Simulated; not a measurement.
**AsH2 (doublet): one geometry, many settings at angle H2–As1–H3 = 88.4°**

What do other methods and options give for AsH2 (doublet) at this geometry, and how long do they take?

Method: the settings change from run to run; program: unnamed code, Gaussian basis.

11 further runs of the same task are left out: 7 that didn't finish, 4 set aside as unsound or not needed.

## (1) The geometry

The geometry derives from a PBE0/def2-TZVP stationary point (not a proven minimum). One angle is set to the value named; bond lengths are kept. No spin-orbit coupling is included. The filled d shell of As may be among the frozen orbitals whatever the setting's name suggests; the logs give the count.

3 atoms, charge 0, spin multiplicity 2.

Atoms are counted from 1 here; the program's logs count them from 0.

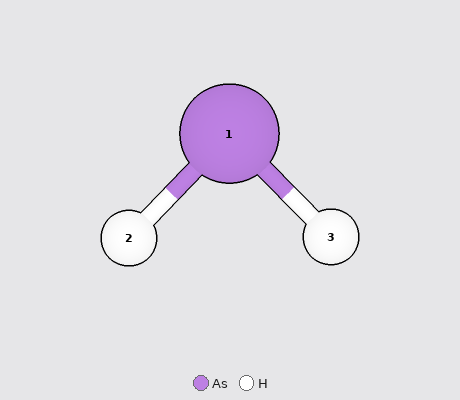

The geometry (arsenic purple, hydrogen white); atoms are numbered from 1 in the order of the file.

Coordinates:

```
As    0.0000   -0.0287    0.0000
H     0.0000    1.0656   -1.0641
H     0.0000    1.0656    1.0641
```

## (2) CISDTQ/STO-3G

Contents of in.yaml:

```yaml
crystal:
  periodic: [false, false, false]
  atoms:
    - {symbol: As, position_ang: [0.000000, -0.028671, 0.000000]}
    - {symbol: H, position_ang: [0.000000, 1.065571, -1.064089]}
    - {symbol: H, position_ang: [0.000000, 1.065557, 1.064103]}
basis:
  gaussian: {orbitals: STO-3G}
magnetization: {spin_polarized: false, initial_magnetization: 1}
correlation: {active_space: {ras: {orbitals: [8, 1, 2], electrons: 17, max_holes: 4, max_particles: 4}, fixed_orbitals: true}}
```

Launch:

```
$ dft run in.yaml --threads 1 --pin off --events-out ev --progress --plain --max-ram 2393MiB
```

The program printed:

```text
Functional definition: HF
  name "HF"
  cite "Fock, Z. Phys. 61, 126 (1930) doi:10.1007/BF01340294"
  parent pbe
  exchange = exact_x
  correlation = 0
200 factors; integrals over basis functions are off by at most 7.1e-6 eV
mean field evaluation 1: about -60148.1581 eV, gradient 4.1e0 eV
mean field evaluation 2: about -60148.1589 eV, gradient 4.1e0 eV
mean field evaluation 4: about -60148.2367 eV, gradient 1.4e-1 eV
mean field evaluation 8: about -60148.2368 eV, gradient 3.0e-6 eV
mean field -60148.23681289 eV, -2210.4069329345 hartree, gradient 3.0e-6 eV, S^2 0.750000; 0 other end points of the search recorded, 0 dependent functions left out
reference -60148.23681289 eV, -2210.4069329345 hartree; 18, 17 occupied and 2, 3 virtual orbitals, 200 factors
state -60149.43549098 eV, -2210.4509835420 hartree
Total energy: -60149.43549098 eV, -2210.4509835420 hartree
```

Run time: 0.68 s. Hardware: 1 thread of Intel Xeon at 2.50GHz, shared host.

From the report: 1,878 determinants.

## (3) MP2 on ROHF/cc-pVDZ

Contents of in.yaml:

```yaml
crystal:
  periodic: [false, false, false]
  atoms:
    - {symbol: As, position_ang: [0.000000, -0.028671, 0.000000]}
    - {symbol: H, position_ang: [0.000000, 1.065571, -1.064089]}
    - {symbol: H, position_ang: [0.000000, 1.065557, 1.064103]}
basis:
  gaussian: {orbitals: cc-pVDZ}
magnetization: {spin_polarized: false, initial_magnetization: 1}
correlation: {method: mp2, electrons: outside_noble_gas}
output: {forces: true}
```

The command is unchanged.

The program printed, cut to the lines that bear on the results:

```text
Functional definition: HF
  name "HF"
  cite "Fock, Z. Phys. 61, 126 (1930) doi:10.1007/BF01340294"
  parent pbe
[...]
417 factors; integrals over basis functions are off by at most 7.1e-4 eV
[...]
mean field -60825.78291227 eV, -2235.3062928294 hartree, gradient 8.0e-6 eV, S^2 0.750000; 0 other end points of the search recorded, 0 dependent functions left out
[...]
14 core orbitals not correlated: weight in the atoms' cores, before any rotation towards them, 1.000 or more for the frozen orbitals, at most 0.000 for the correlated occupied ones
reference -60825.78291227 eV, -2235.3062928294 hartree; 4, 3 occupied and 19, 20 virtual orbitals, 417 factors
second order -2.73267275 eV of doubles, -0.06307027 eV of singles
[...]
Total energy: -60828.57865529 eV, -2235.4090344902 hartree
Atom 0 at     0.000000    -0.028671     0.000000 Å, force    -0.000000     0.258534     0.000002 eV/Å
Atom 1 at     0.000000     1.065571    -1.064089 Å, force    -0.000000    -0.129267    -0.097157 eV/Å
Atom 2 at     0.000000     1.065557     1.064103 Å, force     0.000000    -0.129268     0.097155 eV/Å
Dipole moment:     0.000000     0.072810     0.000000 e Å
```

It took 1.9 s on 1 thread of Intel Xeon at 2.50GHz, shared host.

## (4) BCCD(T) on UHF/6-31G*

Contents of in.yaml:

```yaml
crystal:
  periodic: [false, false, false]
  atoms:
    - {symbol: As, position_ang: [0.000000, -0.028671, 0.000000]}
    - {symbol: H, position_ang: [0.000000, 1.065571, -1.064089]}
    - {symbol: H, position_ang: [0.000000, 1.065557, 1.064103]}
basis:
  gaussian: {orbitals: "6-31G*"}
magnetization: {spin_polarized: true, initial_magnetization: 1}
correlation: {method: bccd_t, electrons: outside_noble_gas}
output: {forces: true}
```

Launched as before.

The program printed, cut to the lines that bear on the results:

```text
Functional definition: HF
  name "HF"
  cite "Fock, Z. Phys. 61, 126 (1930) doi:10.1007/BF01340294"
  parent pbe
[...]
395 factors; integrals over basis functions are off by at most 5.4e-4 eV
[...]
mean field -60818.62772479 eV, -2235.0433445394 hartree, gradient 1.4e-6 eV, S^2 0.762578; 2 other end points of the search recorded, 0 dependent functions left out
determinant -60818.62772479 eV, -2235.0433445394 hartree, with singles and doubles -60821.52301613 eV, -2235.1497445337 hartree
determinant -60815.40341154 eV, -2234.9248532132 hartree, with singles and doubles -60818.43010197 eV, -2235.0360820348 hartree
14 core orbitals not correlated: weight in the atoms' cores, before any rotation towards them, 1.000 or more for the frozen orbitals, at most 0.000 for the correlated occupied ones
reference -60818.62772479 eV, -2235.0433445394 hartree; 4, 3 occupied and 21, 22 virtual orbitals, 395 factors
second order -2.27110064 eV of doubles, -0.00000000 eV of singles
cycle   1  -2.89199923 eV  change   -4.7e-2 eV  update   1.0e-2
[...]
cycle   9  -2.89637133 eV  change   -2.0e-7 eV  update   7.8e-7
perturbative correction -0.06161377 eV, -0.0022642643 hartree
[...]
Total energy: -60821.58570989 eV, -2235.1520484868 hartree
Atom 0 at     0.000000    -0.028671     0.000000 Å, force    -0.000000    -0.338373    -0.000002 eV/Å
Atom 1 at     0.000000     1.065571    -1.064089 Å, force     0.000000     0.169189    -0.361219 eV/Å
Atom 2 at     0.000000     1.065557     1.064103 Å, force    -0.000000     0.169184     0.361221 eV/Å
Dipole moment:     0.000000     0.125697     0.000001 e Å
```

Run time: 5.5 s. Hardware: 1 thread of Intel Xeon at 2.50GHz, shared host.

From the report: ⟨S²⟩ of the determinant 0.763 (pure doublet: 0.75); correlation -2.9580 eV; largest double amplitude 0.06.

## (5) CASSCF(1,7)/def2-mTZVP

Contents of in.yaml:

```yaml
crystal:
  periodic: [false, false, false]
  atoms:
    - {symbol: As, position_ang: [0.000000, -0.028671, 0.000000]}
    - {symbol: H, position_ang: [0.000000, 1.065571, -1.064089]}
    - {symbol: H, position_ang: [0.000000, 1.065557, 1.064103]}
basis:
  gaussian: {orbitals: def2-mTZVP}
magnetization: {spin_polarized: false, initial_magnetization: 1}
correlation: {active_space: {window: {electrons: 1, orbitals: 7}}}
```

The command is unchanged.

The program printed:

```text
Functional definition: HF
  name "HF"
  cite "Fock, Z. Phys. 61, 126 (1930) doi:10.1007/BF01340294"
  parent pbe
  exchange = exact_x
  correlation = 0
447 factors; integrals over basis functions are off by at most 4.4e-4 eV
mean field evaluation 1: about -60826.0952 eV, gradient 7.0e0 eV
mean field evaluation 2: about -60826.0952 eV, gradient 7.0e0 eV
mean field evaluation 4: about -60826.3946 eV, gradient 9.5e-1 eV
mean field evaluation 8: about -60826.3959 eV, gradient 2.4e-6 eV
mean field -60826.39593766 eV, -2235.3288210972 hartree, gradient 2.4e-6 eV, S^2 0.750000; 0 other end points of the search recorded, 0 dependent functions left out
reference -60826.39593766 eV, -2235.3288210972 hartree; 18, 17 occupied and 24, 25 virtual orbitals, 447 factors
state -60826.39593766 eV, -2235.3288210972 hartree
Total energy: -60826.39593766 eV, -2235.3288210972 hartree
```

Run time: 2.3 s. Hardware: 1 thread of Intel Xeon at 2.50GHz, shared host.

From the report: 7 determinants; active occupations 1.00, 0.00, 0.00, 0.00, 0.00, 0.00, 0.00. With so small a space the active step adds no correlation: the energy is the mean field's.

## (6) BCCD on ROHF/cc-pVDZ

Edit in.yaml of step 5 so:

```diff
@@ -7,4 +7,6 @@
 basis:
-  gaussian: {orbitals: def2-mTZVP}
+  gaussian: {orbitals: cc-pVDZ}
 magnetization: {spin_polarized: false, initial_magnetization: 1}
-correlation: {active_space: {window: {electrons: 1, orbitals: 7}}}
+correlation: {method: bccd, electrons: all}
+scf: {lower_state_search: full}
+output: {forces: true}
```

Launched as before.

The program printed, cut to the lines that bear on the results:

```text
Functional definition: HF
  name "HF"
  cite "Fock, Z. Phys. 61, 126 (1930) doi:10.1007/BF01340294"
  parent pbe
[...]
417 factors; integrals over basis functions are off by at most 7.1e-4 eV
[...]
mean field -60825.78291227 eV, -2235.3062928294 hartree, gradient 8.0e-6 eV, S^2 0.750000; 4 other end points of the search recorded, 0 dependent functions left out
determinant -60825.78291227 eV, -2235.3062928294 hartree, with singles and doubles -60829.92801836 eV, -2235.4586226687 hartree
determinant -60822.54487417 eV, -2235.1872971243 hartree, with singles and doubles -60826.78806208 eV, -2235.3432314038 hartree
reference -60825.78291227 eV, -2235.3062928294 hartree; 18, 17 occupied and 19, 20 virtual orbitals, 417 factors
second order -3.47873517 eV of doubles, -0.06569624 eV of singles
cycle   1  -4.14317965 eV  change    1.9e-3 eV  update   2.0e-3
[...]
cycle   9  -4.14215651 eV  change   -9.0e-8 eV  update   4.5e-7
[...]
Total energy: -60829.92506877 eV, -2235.4585142733 hartree
Atom 0 at     0.000000    -0.028671     0.000000 Å, force     0.000000     0.139449     0.000001 eV/Å
Atom 1 at     0.000000     1.065571    -1.064089 Å, force     0.000000    -0.069724    -0.142045 eV/Å
Atom 2 at     0.000000     1.065557     1.064103 Å, force     0.000000    -0.069725     0.142044 eV/Å
Dipole moment:    -0.000000     0.066650     0.000000 e Å
```

Wall time 19 s (1 thread of Intel Xeon at 2.50GHz, shared host).

From the report: correlation -4.1422 eV; largest double amplitude 0.06.

## (7) CCSDT on ROHF/def2-TZVP

Contents of in.yaml:

```yaml
crystal:
  periodic: [false, false, false]
  atoms:
    - {symbol: As, position_ang: [0.000000, -0.028671, 0.000000]}
    - {symbol: H, position_ang: [0.000000, 1.065571, -1.064089]}
    - {symbol: H, position_ang: [0.000000, 1.065557, 1.064103]}
basis:
  gaussian: {orbitals: def2-TZVP}
magnetization: {spin_polarized: false, initial_magnetization: 1}
hamiltonian: {pseudopotentials: {relativity: none}}
correlation: {method: ccsdt, electrons: outside_noble_gas}
```

Same command.

The program printed, cut to the lines that bear on the results:

```text
Functional definition: HF
  name "HF"
  cite "Fock, Z. Phys. 61, 126 (1930) doi:10.1007/BF01340294"
  parent pbe
[...]
713 factors; integrals over basis functions are off by at most 2.7e-7 eV
[...]
mean field -60826.61749033 eV, -2235.3369630076 hartree, gradient 2.3e-6 eV, S^2 0.750000; 1 other end points of the search recorded, 0 dependent functions left out
determinant -60826.61749033 eV, -2235.3369630076 hartree, with singles and doubles -60830.73895915 eV, -2235.4884241930 hartree
determinant -60823.42586390 eV, -2235.2196728995 hartree, with singles and doubles -60827.71425286 eV, -2235.3772682869 hartree
14 core orbitals not correlated: weight in the atoms' cores, before any rotation towards them, 1.000 or more for the frozen orbitals, at most 0.000 for the correlated occupied ones
reference -60826.61749033 eV, -2235.3369630076 hartree; 4, 3 occupied and 42, 43 virtual orbitals, 713 factors
second order -3.34571763 eV of doubles, -0.07076203 eV of singles
cycle   1  -3.90245871 eV  change   -4.8e-1 eV  update   6.0e-2
[...]
cycle  14  -4.22308486 eV  change    6.7e-7 eV  update   2.4e-7
Total energy: -60830.84057520 eV, -2235.4921585138 hartree
```

It took 17 s on 1 thread of Intel Xeon at 2.50GHz, shared host.

From the report: correlation -4.2231 eV; T1 0.019; largest double amplitude 0.06.

## (8) CCSDT(Q) on UHF/6-31G

Contents of in.yaml:

```yaml
crystal:
  periodic: [false, false, false]
  atoms:
    - {symbol: As, position_ang: [0.000000, -0.028671, 0.000000]}
    - {symbol: H, position_ang: [0.000000, 1.065571, -1.064089]}
    - {symbol: H, position_ang: [0.000000, 1.065557, 1.064103]}
basis:
  gaussian: {orbitals: 6-31G}
magnetization: {spin_polarized: true, initial_magnetization: 1}
correlation: {method: ccsdt_q, electrons: outside_noble_gas}
scf: {omitted_lower_state_checks: [cluster_reference]}
```

Same command.

The program printed, cut to the lines that bear on the results:

```text
Functional definition: HF
  name "HF"
  cite "Fock, Z. Phys. 61, 126 (1930) doi:10.1007/BF01340294"
  parent pbe
[...]
527 factors; integrals over basis functions are off by at most 3.4e-8 eV
[...]
mean field -60816.82813156 eV, -2234.9772107083 hartree, gradient 1.1e-6 eV, S^2 0.758449; 0 other end points of the search recorded, 0 dependent functions left out
14 core orbitals not correlated: weight in the atoms' cores, before any rotation towards them, 0.999 or more for the frozen orbitals, at most 0.001 for the correlated occupied ones
reference -60816.82813156 eV, -2234.9772107083 hartree; 4, 3 occupied and 15, 16 virtual orbitals, 527 factors
second order -1.31391354 eV of doubles, -0.00000000 eV of singles
cycle   1  -1.62802925 eV  change   -3.1e-1 eV  update   4.9e-2
[...]
cycle  12  -1.81497786 eV  change    5.4e-7 eV  update   4.4e-7
perturbative correction -0.00071539 eV, -0.0000262900 hartree
Total energy: -60818.64382481 eV, -2235.0439362043 hartree
Checks for a lower state left out: cluster_reference
```

Wall time 4.9 s (1 thread of Intel Xeon at 2.50GHz, shared host).

From the report: ⟨S²⟩ of the determinant 0.758 (pure doublet: 0.75); correlation -1.8157 eV; T1 0.009; largest double amplitude 0.07.

## (9) CASSCF(5,7)/def2-SVP

Contents of in.yaml:

```yaml
crystal:
  periodic: [false, false, false]
  atoms:
    - {symbol: As, position_ang: [0.000000, -0.028671, 0.000000]}
    - {symbol: H, position_ang: [0.000000, 1.065571, -1.064089]}
    - {symbol: H, position_ang: [0.000000, 1.065557, 1.064103]}
basis:
  gaussian: {orbitals: def2-SVP}
magnetization: {spin_polarized: false, initial_magnetization: 1}
correlation: {active_space: {window: {electrons: 5, orbitals: 7}, states: [{multiplicity: 2, weights: [0.5, 1, 0.5]}]}}
```

Launched as before.

The program printed:

```text
Functional definition: HF
  name "HF"
  cite "Fock, Z. Phys. 61, 126 (1930) doi:10.1007/BF01340294"
  parent pbe
  exchange = exact_x
  correlation = 0
684 factors; integrals over basis functions are off by at most 1.7e-7 eV
mean field evaluation 1: about -60818.7453 eV, gradient 6.9e0 eV
mean field evaluation 2: about -60818.7511 eV, gradient 6.9e0 eV
mean field evaluation 4: about -60819.0224 eV, gradient 8.6e-1 eV
mean field evaluation 8: about -60819.0250 eV, gradient 4.0e-4 eV
mean field -60819.02502008 eV, -2235.0579448720 hartree, gradient 1.3e-6 eV, S^2 0.750000; 0 other end points of the search recorded, 0 dependent functions left out
reference -60819.02502008 eV, -2235.0579448720 hartree; 18, 17 occupied and 24, 25 virtual orbitals, 684 factors
state -60820.08664024 eV, -2235.0969586935 hartree
state -60816.96823120 eV, -2234.9823592748 hartree
state -60814.75983800 eV, -2234.9012023217 hartree
Total energy: -60817.19573516 eV, -2234.9907198912 hartree
```

Wall time 29 s (1 thread of Intel Xeon at 2.50GHz, shared host).

From the report: 735 determinants; active occupations (of the averaged states) 1.73, 1.71, 1.48, 0.04, 0.02, 0.01, 0.01.

## (10) BCCD/cc-pVDZ

Contents of in.yaml:

```yaml
crystal:
  periodic: [false, false, false]
  atoms:
    - {symbol: As, position_ang: [0.000000, -0.028671, 0.000000]}
    - {symbol: H, position_ang: [0.000000, 1.065571, -1.064089]}
    - {symbol: H, position_ang: [0.000000, 1.065557, 1.064103]}
basis:
  gaussian: {orbitals: cc-pVDZ}
magnetization: {spin_polarized: false, initial_magnetization: 1}
hamiltonian: {xc: {name: PBE}, pseudopotentials: {relativity: scalar}}
correlation: {method: bccd, electrons: outside_noble_gas}
```

The command is unchanged.

The program printed, cut to the lines that bear on the results:

```text
Functional definition: PBE
  name "PBE"
  cite "Perdew, Burke & Ernzerhof, Phys. Rev. Lett. 77, 3865 (1996) doi:10.1103/PhysRevLett.77.3865"
  parent pbe
[...]
418 factors; integrals over basis functions are off by at most 7.1e-4 eV
[...]
mean field -61390.61599266 eV, -2256.0635256760 hartree, gradient 7.8e-7 eV, S^2 0.750000; 0 other end points of the search recorded, 0 dependent functions left out
[...]
14 core orbitals not correlated: weight in the atoms' cores, before any rotation towards them, 0.999 or more for the frozen orbitals, at most 0.000 for the correlated occupied ones
reference -61353.39487575 eV, -2254.6956748592 hartree; 4, 3 occupied and 19, 20 virtual orbitals, 418 factors
second order -2.84623302 eV of doubles, -0.20631267 eV of singles
cycle   1  -3.48122427 eV  change   -4.3e-1 eV  update   4.7e-2
[...]
cycle   9  -3.63069565 eV  change   -1.6e-6 eV  update   5.9e-6
Total energy: -61357.02557140 eV, -2254.8291004634 hartree
Relativity: scalar
```

Run time: 2.7 s. Hardware: 1 thread of Intel Xeon at 2.50GHz, shared host.

From the report: correlation -3.6307 eV; largest double amplitude 0.06.

## (11) The runs in one table

Where basis and cores are those of an earlier FCI/cc-pVDZ run (-60829.3205 eV), and the state is the same kind, the miss against it is given.

| level | correlated | functions | energy (eV) | from FCI (meV) | time |
| --- | --- | --- | --- | --- | --- |
| CISDTQ/STO-3G | valence | 20 | -60149.4355 |  | 0.68 s |
| MP2 on ROHF/cc-pVDZ | outside noble gas | 37 | -60828.5787 | 741.9 | 1.9 s |
| BCCD(T) on UHF/6-31G* | outside noble gas | 39 | -60821.5857 |  | 5.5 s |
| CASSCF(1,7)/def2-mTZVP |  | 42 | -60826.3959 |  | 2.3 s |
| BCCD on ROHF/cc-pVDZ | all | 37 | -60829.9251 |  | 19 s |
| CCSDT on ROHF/def2-TZVP | outside noble gas | 60 | -60830.8406 |  | 17 s |
| CCSDT(Q) on UHF/6-31G | outside noble gas | 33 | -60818.6438 |  | 4.9 s |
| CASSCF(5,7)/def2-SVP (mean of several states) |  | 42 | -60817.1957 |  | 29 s |
| BCCD/cc-pVDZ (on PBE orbitals, relativity set) | outside noble gas | 37 | -61357.0256 |  | 2.7 s |

## (12) Results

| quantity | value |
| --- | --- |
| runs | 9 |
| quickest | CISDTQ/STO-3G, 0.68 s |
| slowest | CASSCF(5,7)/def2-SVP (mean of several states), 29 s |

What this shows: Total energies in different bases, with other cores or another treatment of relativity can't be set against each other. CASSCF(5,7)/def2-SVP (mean of several states) took 42 times as long as CISDTQ/STO-3G; the jobs differ in more than the method.
